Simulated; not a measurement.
**SrAl2H2: one atom moved over a plane**

This session takes SrAl2H2 and sets out to map the energy of atom 1 (Sr) over a plane.

Computed with an electronic-structure code (DFT PBEsol, scalar-relativistic, plane waves, PAW, unless a step's input says otherwise).

### Step 1. Starting point

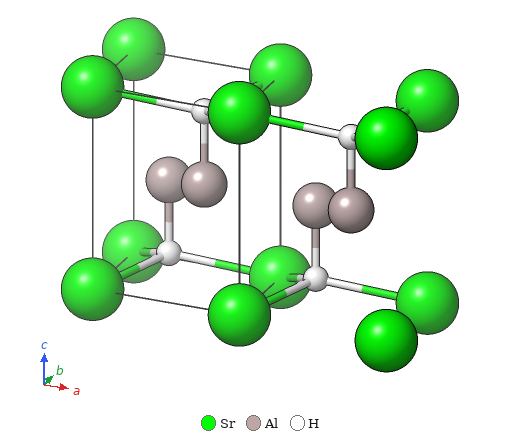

The starting structure, seen slightly off an axis (strontium green, aluminium light grey, hydrogen white). 2×1×1 cells are drawn. Atoms on the faces are drawn again on the opposite ones.

Coordinates:

```cif
data_structure
_symmetry_space_group_name_H-M 'P 1'
_symmetry_Int_Tables_number 1
_cell_length_a 4.5253
_cell_length_b 4.5253
_cell_length_c 4.7214
_cell_angle_alpha 90.000
_cell_angle_beta 90.000
_cell_angle_gamma 120.000
_cell_volume 83.73
loop_
_atom_site_label
_atom_site_type_symbol
_atom_site_fract_x
_atom_site_fract_y
_atom_site_fract_z
_atom_site_occupancy
Sr1 Sr 0.00000 0.00000 0.00000 1
Al1 Al 0.33333 0.66667 0.45890 1
Al2 Al 0.66667 0.33333 0.54110 1
H1 H 0.33333 0.66667 0.09760 1
H2 H 0.66667 0.33333 0.90240 1
```

No relaxation comes first: the listed cell is the starting point.

### Step 2. Zero of energy

The reference gives a free energy of -4574.1493 eV, pressure -1.31 GPa, largest force 0.195 eV/Å and gap on the mesh none (metal). It was computed beforehand with the settings of the runs below.

### Step 3. Setting up one atom moved over a plane

Atom 1 (Sr) is moved by p along (0.707, 0.707, 0.000) and q along (0.000, 0.000, 1.000) (Å), all else fixed; its images in the other cells move with it. Points alike by symmetry are run once.

### Step 4. p = -0.450, q = -0.450

input.yaml reads:

```yaml
crystal:
  lattice:
    - [4.525297939, 0.0, 0.0]
    - [-2.2626489695, 3.9190229748, 0.0]
    - [0.0, 0.0, 4.7214]
  atoms:
    - { symbol: Sr, position: [-0.1109119861, -0.081193209, -0.0953107129] }
    - { symbol: Al, position: [0.3333333333, 0.6666666667, 0.4589] }
    - { symbol: Al, position: [0.6666666667, 0.3333333333, 0.5411] }
    - { symbol: H, position: [0.3333333333, 0.6666666667, 0.0976] }
    - { symbol: H, position: [0.6666666667, 0.3333333333, 0.9024] }
basis:
  ecutwfc: 420
kpoints:
  mp_grid: { grid: [12, 12, 10] }
hamiltonian:
  xc: pbesol
scf:
  occupations: { method: gaussian, width: 0.15 }
output:
  forces: true
  stress: true
  eigenvalues: true
```

Run with:

```
$ dft run input.yaml --threads 1 --pin off --max-ram 2560MiB --backend cpu --events-out ev --progress --plain --runs-dir out
```

Log, cut to the lines that bear on the results:

```text
Warning: RAYON_NUM_THREADS=1 ignored (pool sized by the plan → 1); use --threads N
[...]
Pseudopotentials: kind: paw
Pseudopotential: Sr, paw, valence charge 10, recommended cutoff 420 eV (normal), Sr.paw
Pseudopotential: Al, paw, valence charge 3, recommended cutoff 420 eV (normal), Al.paw
Pseudopotential: H, paw, valence charge 1, recommended cutoff 420 eV (normal), H.paw
Functional definition: PBEsol
[...]
Crystal: 5 atoms, lattice volume = 83.733 Å³
Basis set: ecut = 420 eV, 1629 PW (Γ), exchange–correlation on 64×64×64 points (8 copies of the dense FFT grid, shifted against one another)
Bands: 14, of which v1, the nominal top of the filled ones, is band 9 counted from 1 (8 counted from 0)
Symmetry: 1 space group operations
Space group: P1 (ITA 1), of the structure as read, at distance tolerance 4.4e-5 Å
k-points: 724 of 1440 (time reversal used)
[...]
SCF iter   1: F=—  HF=-4573.562788 eV  |F-HF|=—  |Δ(HF+E_count)|=         —  Δρ=5.06e-3  dr2=2.06e-2  ethr=1.77e-3  ⟨swp⟩=7.1  Hψ=76752  notcnv=0
[...]
SCF iter   7: F=-4573.556193 eV  HF=-4573.556193 eV  |F-HF|=1.43e-9  |Δ(HF+E_count)|=   2.39e-9  Δρ=1.98e-6  dr2=6.23e-9  ethr=5.56e-10  ⟨swp⟩=9.2  Hψ=56169  notcnv=0
[...]
SCF converged after 7 iterations
Free energy (F): -4573.556193 eV
[...]
E sigma→0 (E₀):  -4573.555601 eV
Entropy (-TS):   -0.001184 eV (-0.237 meV/atom)
Fermi energy:    6.229341 eV
[...]
--- Forces (eV/Å), atoms counted from 1 ---
  atom   1  Sr     0.99461081     1.32374639     1.51342302
  atom   2  Al    -0.41499389    -0.26951021    -0.61892727
  atom   3  Al    -0.33183093    -0.66002722    -0.85754607
  atom   4  H     -0.24266362    -0.13522199    -0.05547941
  atom   5  H     -0.00513258    -0.25898788     0.01849712
[...]
--- Stress (GPa, compression-positive) ---
        1.262325      -0.093381       1.860439
       -0.093381       3.697176       2.695557
        1.860439       2.695560       2.648113
  P = ⅓ Tr σ = 2.5359 GPa (25.359 kbar)
--- Band table (eV; the first three rows and the last of 724) ---
  k-point 0: bands = ["-29.1129", "-11.2691", "-11.1919", "-11.1644", "-2.3999", "1.7915", "3.1881", "5.6406", "5.7247", "6.4409", "8.4365", "8.5371", "9.9848", "10.4709"]
[...]
```

It took 1.7 min on 1 thread of Arm Neoverse V1, shared host; peak memory 1.1 GiB.

### Step 5. At p = -0.450, q = 0.000

input.yaml, as its differences from that of step 4:

```diff
@@ -6,3 +6,3 @@
   atoms:
-    - { symbol: Sr, position: [-0.1109119861, -0.081193209, -0.0953107129] }
+    - { symbol: Sr, position: [-0.1109119861, -0.081193209, 0.0] }
     - { symbol: Al, position: [0.3333333333, 0.6666666667, 0.4589] }
```

Run with:

```
$ dft run input.yaml --threads 1 --pin off --max-ram 2560MiB --backend cpu --events-out ev --progress --plain --runs-dir out
```

Log, cut to the lines that bear on the results:

```text
Warning: RAYON_NUM_THREADS=1 ignored (pool sized by the plan → 1); use --threads N
[...]
Pseudopotentials: kind: paw
Pseudopotential: Sr, paw, valence charge 10, recommended cutoff 420 eV (normal), Sr.paw
Pseudopotential: Al, paw, valence charge 3, recommended cutoff 420 eV (normal), Al.paw
Pseudopotential: H, paw, valence charge 1, recommended cutoff 420 eV (normal), H.paw
Functional definition: PBEsol
[...]
Crystal: 5 atoms, lattice volume = 83.733 Å³
Basis set: ecut = 420 eV, 1629 PW (Γ), exchange–correlation on 64×64×64 points (8 copies of the dense FFT grid, shifted against one another)
Bands: 14, of which v1, the nominal top of the filled ones, is band 9 counted from 1 (8 counted from 0)
Symmetry: 1 space group operations
Space group: P1 (ITA 1), of the structure as read, at distance tolerance 4.4e-5 Å
k-points: 724 of 1440 (time reversal used)
[...]
SCF converged after 6 iterations
Free energy (F): -4573.852993 eV
[...]
E sigma→0 (E₀):  -4573.851446 eV
Entropy (-TS):   -0.003094 eV (-0.619 meV/atom)
Fermi energy:    6.335811 eV
[...]
--- Forces (eV/Å), atoms counted from 1 ---
  atom   1  Sr     1.08552557     1.06433486    -0.08897578
  atom   2  Al    -0.46893937    -0.30248108     0.20702061
  atom   3  Al    -0.13932366    -0.30267979    -0.21056702
  atom   4  H     -0.45798260    -0.24189081     0.06399988
  atom   5  H     -0.01926721    -0.21727251     0.02852747
[...]
--- Stress (GPa, compression-positive) ---
        1.256299       1.276097      -1.061706
        1.276097       0.912770      -0.037325
       -1.061706      -0.037322       0.188992
  P = ⅓ Tr σ = 0.7860 GPa (7.860 kbar)
--- Band table (eV; the first three rows and the last of 724) ---
  k-point 0: bands = ["-29.1641", "-11.2653", "-11.2342", "-11.1983", "-2.4083", "1.8690", "2.9321", "5.8115", "5.9121", "6.6418", "8.5695", "8.8610", "9.8898", "9.9929"]
[...]
```

It took 1.7 min on 1 thread of Arm Neoverse V1, shared host; peak memory 1.1 GiB.

### Step 6. At p = -0.450, q = 0.450

input.yaml, as its differences from that of step 5:

```diff
@@ -6,3 +6,3 @@
   atoms:
-    - { symbol: Sr, position: [-0.1109119861, -0.081193209, 0.0] }
+    - { symbol: Sr, position: [-0.1109119861, -0.081193209, 0.0953107129] }
     - { symbol: Al, position: [0.3333333333, 0.6666666667, 0.4589] }
```

Run with:

```
$ dft run input.yaml --threads 1 --pin off --max-ram 2560MiB --backend cpu --events-out ev --progress --plain --runs-dir out
```

Log, cut to the lines that bear on the results:

```text
[...]
SCF converged after 7 iterations
Free energy (F): -4573.481526 eV
[...]
E sigma→0 (E₀):  -4573.480700 eV
Entropy (-TS):   -0.001651 eV (-0.330 meV/atom)
Fermi energy:    6.169811 eV
[...]
--- Forces (eV/Å), atoms counted from 1 ---
  atom   1  Sr     1.72454806     1.35004593    -1.66026690
  atom   2  Al    -0.99690968    -0.66259368     0.94866247
  atom   3  Al    -0.13156896    -0.27203453     0.53550752
  atom   4  H     -0.57270539    -0.29248166     0.04267613
  atom   5  H     -0.02335580    -0.12293783     0.13346679
[...]
--- Stress (GPa, compression-positive) ---
        4.492376       2.707885      -3.593428
        2.707885       1.318597      -2.744564
       -3.593428      -2.744562       2.513661
  P = ⅓ Tr σ = 2.7749 GPa (27.749 kbar)
--- Band table (eV; the first three rows and the last of 724) ---
  k-point 0: bands = ["-29.1125", "-11.3091", "-11.1834", "-11.1517", "-2.3891", "1.8160", "3.1817", "5.6175", "5.6982", "6.4838", "8.4149", "8.5404", "10.1204", "10.3440"]
[...]
```

It took 1.7 min on 1 thread of Arm Neoverse V1, shared host; peak memory 1.1 GiB.

### Step 7. p = 0.000, q = -0.450

input.yaml, as its differences from that of step 6:

```diff
@@ -6,3 +6,3 @@
   atoms:
-    - { symbol: Sr, position: [-0.1109119861, -0.081193209, 0.0953107129] }
+    - { symbol: Sr, position: [0.0, 0.0, -0.0953107129] }
     - { symbol: Al, position: [0.3333333333, 0.6666666667, 0.4589] }
```

Run with:

```
$ dft run input.yaml --threads 1 --pin off --max-ram 2560MiB --backend cpu --events-out ev --progress --plain --runs-dir out
```

Log, cut to the lines that bear on the results:

```text
[...]
SCF converged after 6 iterations
Free energy (F): -4573.903757 eV
[...]
E sigma→0 (E₀):  -4573.903315 eV
Entropy (-TS):   -0.000885 eV (-0.177 meV/atom)
Fermi energy:    6.304916 eV
[...]
--- Forces (eV/Å), atoms counted from 1 ---
  atom   1  Sr     0.00000000     0.00000000     1.17808342
  atom   2  Al     0.00000000     0.00000000    -0.40913465
  atom   3  Al    -0.00000000    -0.00000000    -0.70028862
  atom   4  H      0.00000000    -0.00000000    -0.18006747
  atom   5  H      0.00000000     0.00000000     0.11128144
[...]
--- Stress (GPa, compression-positive) ---
        0.069253       0.000000      -0.000000
        0.000000       0.069253      -0.000000
       -0.000000      -0.000000       0.921724
  P = ⅓ Tr σ = 0.3534 GPa (3.534 kbar)
--- Band table (eV; the first three rows and the last of 162) ---
  k-point 0: bands = ["-29.2104", "-11.2955", "-11.2466", "-11.2466", "-2.4186", "2.0220", "3.2443", "5.6035", "5.6035", "6.5179", "8.6591", "8.6591", "10.3519", "10.5988"]
[...]
```

Run time: 23 s. Hardware: 1 thread of Arm Neoverse V1, shared host; peak memory 0.48 GiB.

### Step 8. At p = -0.450, q = -0.225

input.yaml, as its differences from that of step 7:

```diff
@@ -6,3 +6,3 @@
   atoms:
-    - { symbol: Sr, position: [0.0, 0.0, -0.0953107129] }
+    - { symbol: Sr, position: [-0.1109119861, -0.081193209, -0.0476553565] }
     - { symbol: Al, position: [0.3333333333, 0.6666666667, 0.4589] }
```

Run with:

```
$ dft run input.yaml --threads 1 --pin off --max-ram 2560MiB --backend cpu --events-out ev --progress --plain --runs-dir out
```

Log, cut to the lines that bear on the results:

```text
[...]
SCF converged after 6 iterations
Free energy (F): -4573.793606 eV
[...]
E sigma→0 (E₀):  -4573.792370 eV
Entropy (-TS):   -0.002471 eV (-0.494 meV/atom)
Fermi energy:    6.312323 eV
[...]
--- Forces (eV/Å), atoms counted from 1 ---
  atom   1  Sr     0.95995078     1.12230793     0.63312775
  atom   2  Al    -0.37998022    -0.24314488    -0.16371022
  atom   3  Al    -0.21648601    -0.43915822    -0.51717865
  atom   4  H     -0.34884160    -0.18788751     0.02653587
  atom   5  H     -0.01463185    -0.25210815     0.02113952
[...]
--- Stress (GPa, compression-positive) ---
        0.798622       0.544698       0.319524
        0.544698       1.910822       1.287574
        0.319524       1.287577       0.865250
  P = ⅓ Tr σ = 1.1916 GPa (11.916 kbar)
--- Band table (eV; the first three rows and the last of 724) ---
  k-point 0: bands = ["-29.1489", "-11.2614", "-11.2119", "-11.1963", "-2.4075", "1.8397", "3.0048", "5.7704", "5.8678", "6.5839", "8.5513", "8.7424", "9.8770", "10.1586"]
[...]
```

Run time: 1.7 min. Hardware: 1 thread of Arm Neoverse V1, shared host; peak memory 1.1 GiB.

(Part 1 of 2 ends here.)
